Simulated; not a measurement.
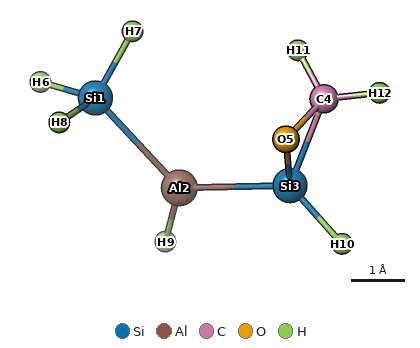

The structure as given in the input (ball-and-stick view, seen at a tilt; atoms are numbered from 1 in the order of the input). Sticks mark near contacts. Bond lengths as drawn: Al–H 1.59 Å, Al–Si 2.43 to 2.45 Å, C–H 1.09 Å, C–O 1.44 Å, C–Si 1.83 Å, H–Si 1.49 Å and O–Si 1.69 Å.

Single-point calculation, with input and output: CH$_{7}$AlOSi$_{2}$

- system: CH$_{7}$AlOSi$_{2}$, SMILES [SiH3][AlH][SiH]1CO1
- method: RKS B2PLYP/aug-cc-pVTZ

The geometry comes from this level: PBE0-D4/def2-TZVP. Figures and captions count atoms from 1; the log counts them from 0 in places.

**Output**
```
Functional definition: B2PLYP
  name "B2PLYP"
  cite "Grimme, J. Chem. Phys. 124, 034108 (2006) doi:10.1063/1.2148954"
  cite "Becke, Phys. Rev. A 38, 3098 (1988) doi:10.1103/PhysRevA.38.3098"
  cite "Lee, Yang & Parr, Phys. Rev. B 37, 785 (1988) doi:10.1103/PhysRevB.37.785"
  parameter a = 0.53
  parameter c = 0.27
  exchange = (1 - a)*b88_x + a*exact_x
  correlation = (1 - c)*lyp_c + c*(mp2_os + mp2_ss)
731 factors; integrals over basis functions are off by at most 7.4e-1 eV
mean field evaluation 1: about -25526.6410 eV, gradient 5.1e1 eV
mean field evaluation 2: about -25526.6418 eV, gradient 5.1e1 eV
mean field evaluation 4: about -25532.3102 eV, gradient 8.9e0 eV
mean field evaluation 8: about -25532.4691 eV, gradient 4.0e-2 eV
mean field evaluation 16: about -25532.4690 eV, gradient 2.7e-5 eV
mean field -25532.46903590 eV, -938.3009305404 hartree, gradient 3.6e-6 eV, S^2 0.000000; 0 other end points of the search recorded, 0 dependent functions left out
17 core orbitals not correlated: weight in the atoms' cores, before any rotation towards them, 1.000 or more for the frozen orbitals, at most 0.000 for the correlated occupied ones
reference -25532.46930788 eV, -938.3009405353 hartree; 14, 14 occupied and 372, 372 virtual orbitals, 731 factors
second order -24.81297204 eV of doubles, -0.00000000 eV of singles
the calculation of the forces begins
Total energy: -25539.16881033 eV, -938.5471427092 hartree
Atom 0 at    -1.965860    -0.859038     1.072103 Å, force    -0.162580    -0.024900    -0.013271 eV/Å
Atom 1 at     0.436154    -0.585511     1.487724 Å, force     0.071136    -0.058395     0.115253 eV/Å
Atom 2 at     1.568331     0.783482    -0.176079 Å, force     0.446222    -0.146984     0.415746 eV/Å
Atom 3 at     0.999897     0.608676    -1.911999 Å, force     0.109166    -0.403325    -0.541477 eV/Å
Atom 4 at     0.507968     1.706137    -1.120334 Å, force    -0.411549     0.565212    -0.021162 eV/Å
Atom 5 at    -2.554471    -2.043558     1.757832 Å, force     0.031665     0.070844    -0.042440 eV/Å
Atom 6 at    -2.233118    -0.991486    -0.387740 Å, force     0.011060     0.004858     0.087746 eV/Å
Atom 7 at    -2.691286     0.351709     1.553777 Å, force     0.034051    -0.072280    -0.026418 eV/Å
Atom 8 at     1.219779    -1.263577     2.692045 Å, force    -0.037076     0.037793    -0.060906 eV/Å
Atom 9 at     2.899313     1.429196    -0.003817 Å, force    -0.078433    -0.040610    -0.010656 eV/Å
Atom 10 at     0.232017    -0.105050    -2.205172 Å, force     0.079142     0.091434     0.019644 eV/Å
Atom 11 at     1.658176     0.913619    -2.724443 Å, force    -0.092802    -0.023647     0.077941 eV/Å
Dipole moment:     0.205917    -0.298776     0.183744 e Å
```

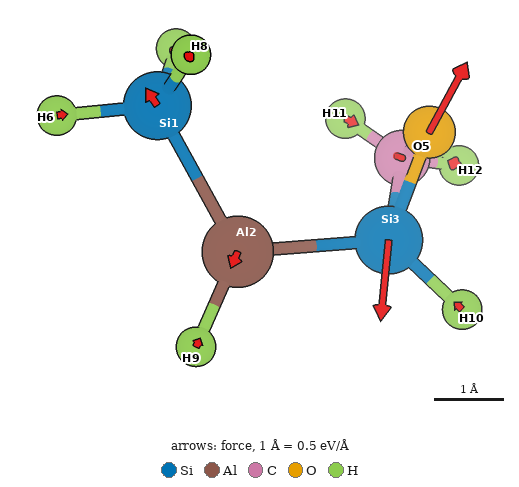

Forces on the atoms as red arrows (ball-and-stick view, seen at a tilt; atoms are numbered from 1 in the order of the input). The largest act on O5 (0.70 eV/Å); C4 (0.68 eV/Å); Si3 (0.63 eV/Å). The geometry is not a stationary point of this energy.

The run was set up as follows.

**Input file**
```yaml
crystal:
  periodic: [false, false, false]
  atoms:
    - {symbol: Si, position_ang: [-1.965860, -0.859038, 1.072103]}
    - {symbol: Al, position_ang: [0.436154, -0.585511, 1.487724]}
    - {symbol: Si, position_ang: [1.568331, 0.783482, -0.176079]}
    - {symbol: C, position_ang: [0.999897, 0.608676, -1.911999]}
    - {symbol: O, position_ang: [0.507968, 1.706137, -1.120334]}
    - {symbol: H, position_ang: [-2.554471, -2.043558, 1.757832]}
    - {symbol: H, position_ang: [-2.233118, -0.991486, -0.387740]}
    - {symbol: H, position_ang: [-2.691286, 0.351709, 1.553777]}
    - {symbol: H, position_ang: [1.219779, -1.263577, 2.692045]}
    - {symbol: H, position_ang: [2.899313, 1.429196, -0.003817]}
    - {symbol: H, position_ang: [0.232017, -0.105050, -2.205172]}
    - {symbol: H, position_ang: [1.658176, 0.913619, -2.724443]}
basis:
  gaussian: {orbitals: aug-cc-pVTZ, fitting: {mean_field: cc-pVTZ-jkfit}, final_grid: {core_spheres: 8, valence_spheres: 7, degree: 23}}
hamiltonian: {xc: {name: B2PLYP}}
output: {forces: true}
```

Launch command:
```bash
dft run in.yaml --threads 4 --pin off --events-out ev --progress --plain --max-ram 10444MiB
```

**Summary**

```tsv
quantity	value
outcome	converged
total energy	−25539.1688 eV
mean-field energy	−25532.4693 eV
SCF solution under orbital rotations	stable
largest force (length of the vector)	0.699 eV/Å
dipole moment	1.95 D
hardware	4 threads of Arm Neoverse V2, 23 GiB of memory available, shared host
wall time	18 s (CPU time 67 s)
peak memory	1.2 GiB
```
